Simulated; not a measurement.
**CH₇BSi₂: one molecule under many settings**

Aim: run CH₇BSi₂ under a spread of inputs, and see what each costs and gives.

Program: an electronic-structure code, Gaussian basis. Level of theory: the settings change from run to run. These are calculated values, not measurements.

### 1 The molecule

The geometry comes from an earlier relaxation with PBE0-D4 in a triple-zeta def2 set; it is a stationary point, not always the lowest conformer.

11 atoms, charge 0, spin multiplicity 1.

Atoms are counted from 1 here; the program's logs count them from 0.

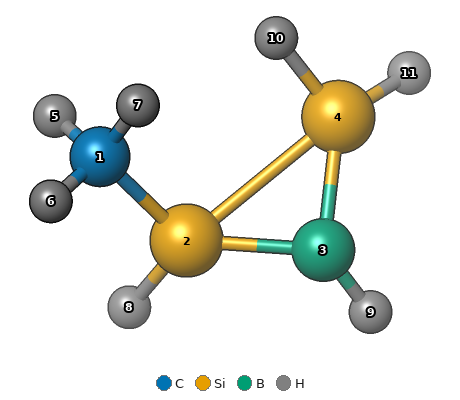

The structure; carbon blue, silicon amber, boron teal, hydrogen grey; atoms are numbered from 1 in the order of the file.

### 2 RPBE/def2-TZVPD

Options: charge +1, multiplicity 2, restricted open-shell orbitals.

Input file in.yaml:

```yaml
crystal:
  periodic: [false, false, false]
  atoms:
    - {symbol: C, position_ang: [-1.190501, 1.117000, -0.618815]}
    - {symbol: Si, position_ang: [-0.748783, -0.188767, 0.641530]}
    - {symbol: B, position_ang: [0.908180, -0.541069, 1.456575]}
    - {symbol: Si, position_ang: [1.742320, -0.719059, -0.208683]}
    - {symbol: H, position_ang: [-1.657647, 0.678509, -1.503179]}
    - {symbol: H, position_ang: [-1.919652, 1.795623, -0.164564]}
    - {symbol: H, position_ang: [-0.322431, 1.701063, -0.923176]}
    - {symbol: H, position_ang: [-1.981904, -0.952605, 0.992515]}
    - {symbol: H, position_ang: [1.050426, -1.333200, 2.335130]}
    - {symbol: H, position_ang: [1.517157, 0.192466, -1.359580]}
    - {symbol: H, position_ang: [2.668333, -1.806961, -0.627256]}
basis:
  gaussian: {orbitals: def2-TZVPD}
total_charge: 1
magnetization: {spin_polarized: false, initial_magnetization: 1}
hamiltonian: {xc: {name: RPBE}}
```

Launch:

```sh
> dft run in.yaml --threads 2 --pin off --events-out ev --progress --plain --max-ram 4352MiB
```

The log of the run:

```text
Functional definition: RPBE
  name "RPBE"
  cite "Hammer, Hansen & Nørskov, Phys. Rev. B 59, 7413 (1999) doi:10.1103/PhysRevB.59.7413"
  cite "Perdew, Burke & Ernzerhof, Phys. Rev. Lett. 77, 3865 (1996) doi:10.1103/PhysRevLett.77.3865"
  parameter kappa = 0.804
  parameter beta = 0.06672455060314922
  exchange = rpbe_x(kappa = kappa, mu = beta*pi^2/3)
  correlation = pbe_c(beta = beta)
1246 factors; their error is unknown
mean field evaluation 1: about -17556.8014 eV, gradient 7.9e1 eV
mean field evaluation 2: about -17527.5176 eV, gradient 1.1e2 eV
mean field evaluation 4: about -17571.7127 eV, gradient 1.5e1 eV
mean field evaluation 8: about -17572.6522 eV, gradient 2.4e-1 eV
mean field evaluation 16: about -17572.6222 eV, gradient 4.7e-4 eV
mean field evaluation 32: about -17572.3402 eV, gradient 8.0e0 eV
mean field -17572.62222610 eV, -645.7819556579 hartree, gradient 3.5e-5 eV, S^2 0.750000; 4 other end points of the search recorded, 0 dependent functions left out
reference -17572.62227523 eV, -645.7819574634 hartree; 23, 22 occupied and 200, 201 virtual orbitals, 1246 factors
Total energy: -17572.62227523 eV, -645.7819574634 hartree
```

Run time: 13 s. Hardware: 2 threads of Arm Neoverse V1, shared host.

### 3 SVWN5/def2-TZVPP

This run has density fitting with def2-universal-jkfit, a grid of angular degree 11.

Edit in.yaml of step 2 so:

```diff
@@ -15,5 +15,4 @@
 basis:
-  gaussian: {orbitals: def2-TZVPD}
-total_charge: 1
-magnetization: {spin_polarized: false, initial_magnetization: 1}
-hamiltonian: {xc: {name: RPBE}}
+  gaussian: {orbitals: def2-TZVPP, fitting: {mean_field: def2-universal-jkfit}, final_grid: {core_spheres: 5, valence_spheres: 4, degree: 11}}
+hamiltonian: {xc: {name: SVWN5}}
+output: {forces: true}
```

Same command.

The log of the run (excerpt; [...] marks lines left out):

```text
Functional definition: SVWN5
  name "SVWN5"
  cite "Dirac, Proc. Camb. Phil. Soc. 26, 376 (1930) doi:10.1017/S0305004100016108"
  cite "Slater, Phys. Rev. 81, 385 (1951) doi:10.1103/PhysRev.81.385"
  cite "Vosko, Wilk & Nusair, Can. J. Phys. 58, 1200 (1980) doi:10.1139/p80-159"
[...]
532 factors; integrals over basis functions are off by at most 1.1e0 eV
[...]
mean field -17500.26165979 eV, -643.1227538940 hartree, gradient 1.1e-5 eV, S^2 0.000000; 0 other end points of the search recorded, 0 dependent functions left out
[...]
reference -17500.26170292 eV, -643.1227554790 hartree; 23, 23 occupied and 221, 221 virtual orbitals, 532 factors
Total energy: -17500.26170292 eV, -643.1227554790 hartree
Atom 0 at    -1.190501     1.117000    -0.618815 Å, force     0.049422    -0.174332     0.287883 eV/Å
Atom 1 at    -0.748783    -0.188767     0.641530 Å, force     0.335250     0.226957    -0.112129 eV/Å
Atom 2 at     0.908180    -0.541069     1.456575 Å, force    -0.152984     0.074209    -0.357880 eV/Å
Atom 3 at     1.742320    -0.719059    -0.208683 Å, force    -0.180989     0.125893     0.378519 eV/Å
Atom 4 at    -1.657647     0.678509    -1.503179 Å, force    -0.100657    -0.147612    -0.185410 eV/Å
Atom 5 at    -1.919652     1.795623    -0.164564 Å, force    -0.154654     0.111932     0.127836 eV/Å
Atom 6 at    -0.322431     1.701063    -0.923176 Å, force     0.312216    -0.003513    -0.086345 eV/Å
Atom 7 at    -1.981904    -0.952605     0.992515 Å, force    -0.142264    -0.085626     0.008750 eV/Å
Atom 8 at     1.050426    -1.333200     2.335130 Å, force     0.048381    -0.120049     0.117877 eV/Å
Atom 9 at     1.517157     0.192466    -1.359580 Å, force    -0.118852     0.112757    -0.140116 eV/Å
Atom 10 at     2.668333    -1.806961    -0.627256 Å, force     0.105131    -0.120616    -0.038986 eV/Å
Dipole moment:    -0.221245     0.169110    -0.291081 e Å
```

Wall time 1.5 s (2 threads of Arm Neoverse V1, shared host).

Largest force 0.438 eV/Å, dipole 1.93 D.

### 4 B97M-V/STO-3G

Options: a grid of angular degree 47, relativity set to scalar, the search for lower states set to full.

Edit in.yaml of step 3 so:

```diff
@@ -15,4 +15,5 @@
 basis:
-  gaussian: {orbitals: def2-TZVPP, fitting: {mean_field: def2-universal-jkfit}, final_grid: {core_spheres: 5, valence_spheres: 4, degree: 11}}
-hamiltonian: {xc: {name: SVWN5}}
+  gaussian: {orbitals: STO-3G, final_grid: {core_spheres: 20, valence_spheres: 16, degree: 47}}
+hamiltonian: {xc: {name: B97M-V}, pseudopotentials: {relativity: scalar}}
+scf: {lower_state_search: full}
 output: {forces: true}
```

The command is unchanged.

The log of the run (excerpt; [...] marks lines left out):

```text
Functional definition: B97M-V
  name "B97M-V"
  cite "Mardirossian & Head-Gordon, J. Chem. Phys. 142, 074111 (2015) doi:10.1063/1.4907719"
  cite "Becke, J. Chem. Phys. 107, 8554 (1997) doi:10.1063/1.475007"
  cite "Vydrov & Van Voorhis, J. Chem. Phys. 133, 244103 (2010) doi:10.1063/1.3521275"
  # Of w^i u^j: cxij and so on, Table III.
[...]
  gx(w, u) = cx00 + cx01*u + cx02*u^2 + (cx10 + cx11*u)*w
  gss(w, u) = css00 + css02*u^2 + css10*w + (css32*w^3 + css42*w^4)*u^2
  gos(w, u) = cos00 + cos01*u + cos03*u^3 + cos10*w + cos32*w^3*u^2
[...]
      + integral(e_c_pw_mod_opposite_spin*gos(b97_w_opposite, b97_u_opposite)) + vv10(b, c)
422 factors; integrals over basis functions are off by at most 6.8e-5 eV
[...]
mean field -17400.70040632 eV, -639.4639453138 hartree, gradient 2.9e-5 eV, S^2 0.000000; 0 other end points of the search recorded, 0 dependent functions left out
[...]
Atom 1 at    -0.748783    -0.188767     0.641530 Å, force     0.770884    -1.001144     0.817532 eV/Å
Atom 2 at     0.908180    -0.541069     1.456575 Å, force    -0.318668    -0.338314    -1.056913 eV/Å
Atom 3 at     1.742320    -0.719059    -0.208683 Å, force    -0.511591     0.206507     0.334216 eV/Å
Atom 4 at    -1.657647     0.678509    -1.503179 Å, force     0.023361     0.092158    -0.080155 eV/Å
Atom 5 at    -1.919652     1.795623    -0.164564 Å, force     0.023183     0.050873    -0.141449 eV/Å
Atom 6 at    -0.322431     1.701063    -0.923176 Å, force    -0.030850     0.022945    -0.078875 eV/Å
Atom 7 at    -1.981904    -0.952605     0.992515 Å, force     0.659227     0.494983    -0.248649 eV/Å
Atom 8 at     1.050426    -1.333200     2.335130 Å, force    -0.136711     0.514146    -0.600176 eV/Å
Atom 9 at     1.517157     0.192466    -1.359580 Å, force     0.195436    -0.561569     0.693143 eV/Å
Atom 10 at     2.668333    -1.806961    -0.627256 Å, force    -0.591530     0.605118     0.179933 eV/Å
Dipole moment:    -0.166217     0.113489    -0.288275 e Å
```

It took 4.5 s on 2 threads of Arm Neoverse V1, shared host.

Largest force 1.505 eV/Å, dipole 1.69 D.

### 5 B2PLYP/6-31++G**

Options: finite nuclei.

Edit in.yaml of step 4 so:

```diff
@@ -15,5 +15,4 @@
 basis:
-  gaussian: {orbitals: STO-3G, final_grid: {core_spheres: 20, valence_spheres: 16, degree: 47}}
-hamiltonian: {xc: {name: B97M-V}, pseudopotentials: {relativity: scalar}}
-scf: {lower_state_search: full}
+  gaussian: {orbitals: "6-31++G**", nuclear_model: gaussian}
+hamiltonian: {xc: {name: B2PLYP}}
 output: {forces: true}
```

Launched as before.

The log of the run (excerpt; [...] marks lines left out):

```text
Functional definition: B2PLYP
  name "B2PLYP"
  cite "Grimme, J. Chem. Phys. 124, 034108 (2006) doi:10.1063/1.2148954"
  cite "Becke, Phys. Rev. A 38, 3098 (1988) doi:10.1103/PhysRevA.38.3098"
  cite "Lee, Yang & Parr, Phys. Rev. B 37, 785 (1988) doi:10.1103/PhysRevB.37.785"
[...]
1113 factors; integrals over basis functions are off by at most 9.5e-4 eV
[...]
mean field -17566.59099130 eV, -645.5603118673 hartree, gradient 7.9e-6 eV, S^2 0.000000; 0 other end points of the search recorded, 0 dependent functions left out
12 core orbitals not correlated: weight in the atoms' cores, before any rotation towards them, 1.000 or more for the frozen orbitals, at most 0.000 for the correlated occupied ones
reference -17566.59122619 eV, -645.5603204992 hartree; 11, 11 occupied and 103, 103 virtual orbitals, 1113 factors
second order -14.68949833 eV of doubles, -0.00000000 eV of singles
[...]
Atom 1 at    -0.748783    -0.188767     0.641530 Å, force    -0.268061    -0.217998     0.268534 eV/Å
Atom 2 at     0.908180    -0.541069     1.456575 Å, force     0.053461    -0.073843     0.231053 eV/Å
Atom 3 at     1.742320    -0.719059    -0.208683 Å, force     0.280172    -0.060142    -0.284861 eV/Å
Atom 4 at    -1.657647     0.678509    -1.503179 Å, force     0.008418     0.030120    -0.022149 eV/Å
Atom 5 at    -1.919652     1.795623    -0.164564 Å, force     0.014295     0.007660    -0.026982 eV/Å
Atom 6 at    -0.322431     1.701063    -0.923176 Å, force    -0.026565     0.019824    -0.020161 eV/Å
Atom 7 at    -1.981904    -0.952605     0.992515 Å, force     0.097247     0.057669    -0.037239 eV/Å
Atom 8 at     1.050426    -1.333200     2.335130 Å, force    -0.013865     0.074504    -0.090625 eV/Å
Atom 9 at     1.517157     0.192466    -1.359580 Å, force     0.030517    -0.085159     0.101979 eV/Å
Atom 10 at     2.668333    -1.806961    -0.627256 Å, force    -0.085342     0.085740     0.027442 eV/Å
Dipole moment:    -0.216905     0.156528    -0.279226 e Å
```

It took 11 s on 2 threads of Arm Neoverse V1, shared host.

Largest force 0.438 eV/Å, dipole 1.86 D.

### 6 B97M-V/def2-mTZVPP

Set apart from the defaults: atoms shaken by 0.08 Å, the search for lower states set to light.

Input file in.yaml:

```yaml
crystal:
  periodic: [false, false, false]
  atoms:
    - {symbol: C, position_ang: [-1.198994, 1.054331, -0.840755]}
    - {symbol: Si, position_ang: [-0.849126, -0.221567, 0.596202]}
    - {symbol: B, position_ang: [0.825499, -0.626168, 1.376611]}
    - {symbol: Si, position_ang: [1.669860, -0.743114, -0.139440]}
    - {symbol: H, position_ang: [-1.715526, 0.615345, -1.520332]}
    - {symbol: H, position_ang: [-1.983087, 1.771003, -0.166740]}
    - {symbol: H, position_ang: [-0.321230, 1.593854, -0.902235]}
    - {symbol: H, position_ang: [-1.858577, -1.000773, 0.984893]}
    - {symbol: H, position_ang: [1.127233, -1.253941, 2.404781]}
    - {symbol: H, position_ang: [1.643311, 0.148460, -1.399382]}
    - {symbol: H, position_ang: [2.602364, -1.864035, -0.575760]}
basis:
  gaussian: {orbitals: def2-mTZVPP}
hamiltonian: {xc: {name: B97M-V}}
scf: {lower_state_search: light}
output: {forces: true}
```

Launched as before.

The log of the run (excerpt; [...] marks lines left out):

```text
Functional definition: B97M-V
  name "B97M-V"
  cite "Mardirossian & Head-Gordon, J. Chem. Phys. 142, 074111 (2015) doi:10.1063/1.4907719"
  cite "Becke, J. Chem. Phys. 107, 8554 (1997) doi:10.1063/1.475007"
  cite "Vydrov & Van Voorhis, J. Chem. Phys. 133, 244103 (2010) doi:10.1063/1.3521275"
  # Of w^i u^j: cxij and so on, Table III.
[...]
  gx(w, u) = cx00 + cx01*u + cx02*u^2 + (cx10 + cx11*u)*w
  gss(w, u) = css00 + css02*u^2 + css10*w + (css32*w^3 + css42*w^4)*u^2
  gos(w, u) = cos00 + cos01*u + cos03*u^3 + cos10*w + cos32*w^3*u^2
[...]
      + integral(e_c_pw_mod_opposite_spin*gos(b97_w_opposite, b97_u_opposite)) + vv10(b, c)
1252 factors; their error is unknown
[...]
mean field -17576.32138685 eV, -645.9178973083 hartree, gradient 1.6e-5 eV, S^2 0.000000; 0 other end points of the search recorded, 0 dependent functions left out
[...]
Atom 1 at    -0.849126    -0.221567     0.596202 Å, force     3.291531     2.180554    -1.382761 eV/Å
Atom 2 at     0.825499    -0.626168     1.376611 Å, force    -1.151517     0.432384     3.676090 eV/Å
Atom 3 at     1.669860    -0.743114    -0.139440 Å, force     2.274023    -0.374901    -3.960401 eV/Å
Atom 4 at    -1.715526     0.615345    -1.520332 Å, force    -2.771953    -2.220868    -5.049373 eV/Å
Atom 5 at    -1.983087     1.771003    -0.166740 Å, force     1.911059    -1.657695    -2.047190 eV/Å
Atom 6 at    -0.321230     1.593854    -0.902235 Å, force     1.468880     1.023315    -1.173283 eV/Å
Atom 7 at    -1.858577    -1.000773     0.984893 Å, force    -3.127814    -1.898574     0.803674 eV/Å
Atom 8 at     1.127233    -1.253941     2.404781 Å, force    -0.639708     0.300049    -1.019968 eV/Å
Atom 9 at     1.643311     0.148460    -1.399382 Å, force    -0.339256    -0.398136     0.778397 eV/Å
Atom 10 at     2.602364    -1.864035    -0.575760 Å, force    -0.239744     0.318846     0.290031 eV/Å
Dipole moment:    -0.382200     0.215410    -0.235124 e Å
```

Run time: 12 s. Hardware: 2 threads of Arm Neoverse V1, shared host.

Largest force 9.395 eV/Å, dipole 2.39 D.

[end of part 1 of 2]
